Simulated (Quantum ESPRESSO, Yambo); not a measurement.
# TiO2 (Rutile): the gap under hydrostatic strain, part 2 of 2

Does PBE give the same change of gap under hydrostatic strain as G0W0? The case is TiO2 (Rutile).

Quantum ESPRESSO 7.5 and Yambo 5.3.0; PBE and many-body steps on it, plane waves. Known limits of the many-body steps: not at the basis limit; coarse k mesh.

So far. Step 6 (G0W0, strain -1 %): The gap on the mesh goes from 1.99 eV to 3.47 eV, a correction of +1.48 eV.

## (7) G0W0, strain +1 %

Level of this step: G0W0 on PBE, plane waves, norm-conserving pseudopotentials (Yambo).

The cell differs from the one that the last finished run ended in (a 4.546 → 4.638 Å, b 4.546 → 4.638 Å, c 2.928 → 2.987 Å).

The input, gw3.in:

```
HF_and_locXC
gw0
dyson
ppa
em1d
rim_cut
RandQpts= 1000000
RandGvec= 1 RL
EXXRLvcs= 76 Ry
VXCRLvcs= 304 Ry
Chimod= "HARTREE"
% BndsRnXp
 1 | 165 |
%
NGsBlkXp= 327 RL
% LongDrXp
 1 | 1 | 1 |
%
% GbndRnge
 1 | 165 |
%
DysSolver= "n"
ExtendOut
PPAPntXp= 27.21138 eV
% QPkrange
 1 | 1 | 23 | 26 |
%
```

On the command line:

```console
OMP_NUM_THREADS=2 mpirun -n 2 yambo -F gw3.in -J gw3 -C gw3 > gw3.log
```

What it wrote:

```text
 Yambo, version 5.3.0

 [02] CORE Variables Setup
 =========================

  [... cell, symmetries and grids as in the set-up ...]

  [02.05] Energies & Occupations
  ==============================

  [X] === General ===
  [X] Electronic Temperature                        :  0.000000  0.000000 [eV K]
  [X] Bosonic    Temperature                        :  0.000000  0.000000 [eV K]
  [X] Finite Temperature mode                       : no
  [X] El. density                                   :  0.74701E+24 [cm-3]
[...]
Sx RL components                                 :   4895

   QP @ state[ 1 ] K range                          :  1  1
   QP @ state[ 1 ] b range                          :  23  26
   GF energies kind                                 : Perdew, Burke & Ernzerhof(X)+Perdew, Burke & Ernzerhof(C)
   GF WF`s kind                                     : Perdew, Burke & Ernzerhof(X)+Perdew, Burke & Ernzerhof(C)
   Xs energies kind                                 : Perdew, Burke & Ernzerhof(X)+Perdew, Burke & Ernzerhof(C)
   Xs WF`s kind                                     : Perdew, Burke & Ernzerhof(X)+Perdew, Burke & Ernzerhof(C)

 [11] Game Over & Game summary
```

Hardware: 2 MPI ranks of Arm Neoverse V1, shared host.

This step gave:

```yaml
g0w0_gap_on_the_points_computed: 3.237 eV
starting_gap_on_the_mesh: 1.842 eV
k_of_the_valence_top: 0, 0, 0
k_of_the_conduction_bottom: 0, 0, 0
least_direct_g0w0_gap_on_the_computed_points: 3.237 eV
```

The gap on the mesh goes from 1.84 eV to 3.24 eV, a correction of +1.40 eV.

Again on this cell's own states.

## (8) G0W0, strain -2 %

The cell differs from the one that the last finished run ended in (a 4.638 → 4.500 Å, b 4.638 → 4.500 Å, c 2.987 → 2.898 Å).

The input, gw4.in:

```
HF_and_locXC
gw0
dyson
ppa
em1d
rim_cut
RandQpts= 1000000
RandGvec= 1 RL
EXXRLvcs= 76 Ry
VXCRLvcs= 304 Ry
Chimod= "HARTREE"
% BndsRnXp
 1 | 165 |
%
NGsBlkXp= 327 RL
% LongDrXp
 1 | 1 | 1 |
%
% GbndRnge
 1 | 165 |
%
DysSolver= "n"
ExtendOut
PPAPntXp= 27.21138 eV
% QPkrange
 1 | 1 | 23 | 26 |
%
```

On the command line:

```console
OMP_NUM_THREADS=2 mpirun -n 2 yambo -F gw4.in -J gw4 -C gw4 > gw4.log
```

What it wrote:

```text
 Yambo, version 5.3.0

 [02] CORE Variables Setup
 =========================

  [... cell, symmetries and grids as in the set-up ...]

  [02.05] Energies & Occupations
  ==============================

  [X] === General ===
  [X] Electronic Temperature                        :  0.000000  0.000000 [eV K]
  [X] Bosonic    Temperature                        :  0.000000  0.000000 [eV K]
  [X] Finite Temperature mode                       : no
  [X] El. density                                   :  0.81773E+24 [cm-3]
[...]
Sx RL components                                 :   4459

   QP @ state[ 1 ] K range                          :  1  1
   QP @ state[ 1 ] b range                          :  23  26
   GF energies kind                                 : Perdew, Burke & Ernzerhof(X)+Perdew, Burke & Ernzerhof(C)
   GF WF`s kind                                     : Perdew, Burke & Ernzerhof(X)+Perdew, Burke & Ernzerhof(C)
   Xs energies kind                                 : Perdew, Burke & Ernzerhof(X)+Perdew, Burke & Ernzerhof(C)
   Xs WF`s kind                                     : Perdew, Burke & Ernzerhof(X)+Perdew, Burke & Ernzerhof(C)

 [11] Game Over & Game summary
```

Hardware: 2 MPI ranks.

This step gave:

| Item | Value |
| --- | --- |
| G0W0 gap on the points computed | 3.589 eV |
| starting gap on the mesh | 2.070 eV |
| k of the valence top | 0, 0, 0 |
| k of the conduction bottom | 0, 0, 0 |
| least direct G0W0 gap on the computed points | 3.589 eV |

The gap on the mesh goes from 2.07 eV to 3.59 eV, a correction of +1.52 eV.

Again on this cell's own states.

## (9) G0W0, strain +2 %

The cell differs from the one that the last finished run ended in (a 4.500 → 4.684 Å, b 4.500 → 4.684 Å, c 2.898 → 3.017 Å).

The input, gw5.in:

```
HF_and_locXC
gw0
dyson
ppa
em1d
rim_cut
RandQpts= 1000000
RandGvec= 1 RL
EXXRLvcs= 76 Ry
VXCRLvcs= 304 Ry
Chimod= "HARTREE"
% BndsRnXp
 1 | 165 |
%
NGsBlkXp= 327 RL
% LongDrXp
 1 | 1 | 1 |
%
% GbndRnge
 1 | 165 |
%
DysSolver= "n"
ExtendOut
PPAPntXp= 27.21138 eV
% QPkrange
 1 | 1 | 23 | 26 |
%
```

On the command line:

```console
OMP_NUM_THREADS=2 mpirun -n 2 yambo -F gw5.in -J gw5 -C gw5 > gw5.log
```

What it wrote:

```text
 Yambo, version 5.3.0

 [02] CORE Variables Setup
 =========================

  [... cell, symmetries and grids as in the set-up ...]

  [02.05] Energies & Occupations
  ==============================

  [X] === General ===
  [X] Electronic Temperature                        :  0.000000  0.000000 [eV K]
  [X] Bosonic    Temperature                        :  0.000000  0.000000 [eV K]
  [X] Finite Temperature mode                       : no
  [X] El. density                                   :  0.72525E+24 [cm-3]
[...]
Sx RL components                                 :   5007

   QP @ state[ 1 ] K range                          :  1  1
   QP @ state[ 1 ] b range                          :  23  26
   GF energies kind                                 : Perdew, Burke & Ernzerhof(X)+Perdew, Burke & Ernzerhof(C)
   GF WF`s kind                                     : Perdew, Burke & Ernzerhof(X)+Perdew, Burke & Ernzerhof(C)
   Xs energies kind                                 : Perdew, Burke & Ernzerhof(X)+Perdew, Burke & Ernzerhof(C)
   Xs WF`s kind                                     : Perdew, Burke & Ernzerhof(X)+Perdew, Burke & Ernzerhof(C)

 [11] Game Over & Game summary
```

Hardware: 2 MPI ranks.

Numbers from this step:

```yaml
g0w0_gap_on_the_points_computed: 3.120 eV
starting_gap_on_the_mesh: 1.767 eV
k_of_the_valence_top: 0, 0, 0
k_of_the_conduction_bottom: 0, 0, 0
least_direct_g0w0_gap_on_the_computed_points: 3.120 eV
```

The gap on the mesh goes from 1.77 eV to 3.12 eV, a correction of +1.35 eV.

Again on this cell's own states.

## (10) The series

One mesh (4×4×4), Godby-Needs plasmon pole, 165 bands in every cell; hydrostatic strain per length. Fractional positions are the same in all cells, though this structure has free coordinates, so these are clamped-ion slopes.

| strain (%) | PBE gap (eV) | G0W0 gap (eV) | least direct G0W0 gap (eV) | G0W0 edges |
| --- | --- | --- | --- | --- |
| -2 | 2.070 | 3.589 | 3.589 | Γ to Γ |
| -1 | 1.993 | 3.472 | 3.472 | Γ to Γ |
| +0 | 1.917 | 3.354 | 3.354 | Γ to Γ |
| +1 | 1.842 | 3.237 | 3.237 | Γ to Γ |
| +2 | 1.767 | 3.120 | 3.120 | Γ to Γ |

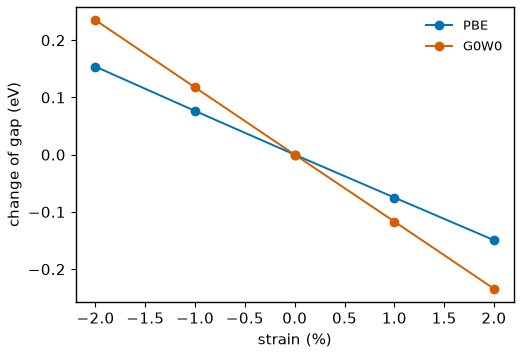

The change of gap against strain.

## (11) What came out

```yaml
slope_under_compression: −77 (PBE) and −117 (G0W0) meV per %
slope_under_tension: −75 (PBE) and −117 (G0W0) meV per %
ions: clamped: fractional positions held
gw_settings_unstrained_cell: 4×4×4 mesh, 165 bands
known_limits: not at the basis limit; coarse k mesh
```

What this shows: On the side of compression the slopes of gap against strain are −77 (PBE) and −117 (G0W0) meV per %. On the side of tension the slopes of gap against strain are −75 (PBE) and −117 (G0W0) meV per %. One line through all points gives volume deformation potentials of -2.52 eV (PBE) and -3.91 eV (G0W0). Gaps are read on the mesh, so a valley between its points is missed. Bands and cutoff are finite, so the gap is not at the basis limit. The miss can reach some tenths of an eV and take either sign; the mesh is an error of its own. In the G0W0 run levels were corrected at 1 k point alone, so a gap called «on the mesh» is the least over those, and an edge elsewhere would be missed. The 4×4×4 mesh is coarse for this cell, which bears on the long-range parts of exchange and screening.

[Paths, hosts, dates, memory and timing lines, banners, echoed tables and standing remarks are left out of the program output.]

[Logs are printed without paths, hosts, clocks, repeated set-up lines and the standing remarks that a program may print on its own settings, such as how far it seeks lower states.]

[Runs of the session that timed out or met a known fault of the program may be left out.]

[Hosts, paths, dates, database ids (printed as entryN), source tags and the programs' standing remarks are cut or masked in the printed files.]
